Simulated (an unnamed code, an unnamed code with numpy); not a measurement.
## SrGaGeH: pressure against V/V0, fitted and tested on a withheld row

System: SrGaGeH, 1 Sr, 1 Ga, 1 Ge and 1 H in the cell, space group P3m1. Cell as run: a = 4.152, b = 4.152, c = 4.784 Å, angles 90.0, 90.0, 120.0°, 4 atoms. From the study “SrGaGeH: band edges against volume”.

Method: DFT LDA, scalar-relativistic, plane waves, PAW (unnamed code). Settings shared by all rows: cutoff 420 eV, 12×12×8 k-mesh. A parabola through the 3 points from -1.5 to 3.7 GPa with the conduction minimum at M gives a gap of 0.34 eV and a slope of -32 meV/GPa at zero pressure. Semilocal functionals usually give gaps that are too small, and light masses that are too light along with them. Spin–orbit coupling is left out, which can shift and split bands of the heavier elements.

The table, with one value held back:

```
V/V0  pressure (GPa)
0.85           11.50
 0.9            6.75
0.94            3.66
0.97               ?
1.03           -1.47
1.06           -2.74
```

**Question.** Fit the rows given and predict the pressure at V/V0 = 0.97.

**Law.** The bulk modulus is B = −dP/d ln V, and it changes with volume, so the pressure is fitted as a parabola in u = ln(V/0.97). In symbols, P = c0 + c1 u + c2 u², with pressure in GPa.

**Fit.** Least squares on 5 rows gives c0 = 1.6776, c1 = -59.5377 and c2 = 111.949.

```
V/V0          u  computed     fit  computed − fit
0.85   -0.13206     11.50  11.492           0.008
 0.9  -0.074901      6.75   6.765          -0.015
0.94  -0.031416      3.66   3.659           0.001
1.03   0.060018     -1.47  -1.492           0.022
1.06   0.088728     -2.74  -2.724          -0.016
```

At V = 0.97, where u = 0, the slope gives B = −dP/d ln V = 59.5 GPa. The fit crosses zero pressure at u = 0.0299, V = 0.9994.

**Prediction.** At V/V0 = 0.97, u = 0, so the law predicts 1.678 GPa. The computed value is 1.70 GPa, 0.022 above the prediction. The row lies between fitted rows, so this is an interpolation. The miss is 1.5 times the rms residual of the fit, 0.015.

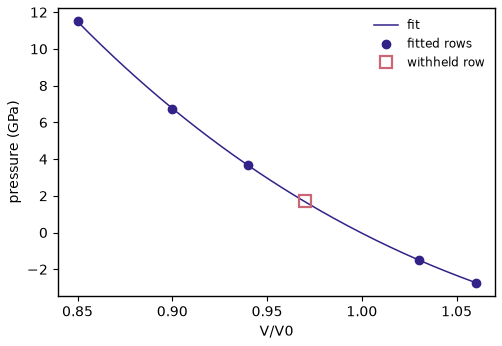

The rows, the fitted law and the withheld row.

Wall times in the study that this comes from, which may hold more runs than are used here (unnamed code, LDA, SrGaGeH, 4 atoms, cutoff 420 eV), all on 4 threads of Arm Neoverse V2, shared host:

| run | k-mesh | dense mesh | runs | wall time |
| --- | --- | --- | --- | --- |
| SCF | 6×6×4 | – | 1 | 1.3 s |
| cell relaxation | 9×9×8 | – | 1 | 34 s |
| cell relaxation | 12×12×8 | – | 8 | 12 to 53 s each |
| SCF, dense-mesh levels and bands, from a saved state | 12×12×8 | 12×12×8 | 1 | 14 s |
| SCF and states at listed k-points, from a saved state | 12×12×8 | – | 10 | 5.3 to 16 s each |
| SCF, dense-mesh levels and bands, from a saved state | 12×12×8 | 12×12×10 | 5 | 11 to 15 s each |

[Launcher and loader lines and one remark on files are left out of these logs.]

[Logs are printed without paths, hosts, clocks, repeated set-up lines and the standing remarks that a program may print on its own settings, such as how far it seeks lower states.]

[Hosts, paths, dates, database ids (printed as entryN), source tags and the programs' standing remarks are cut or masked in the printed files.]
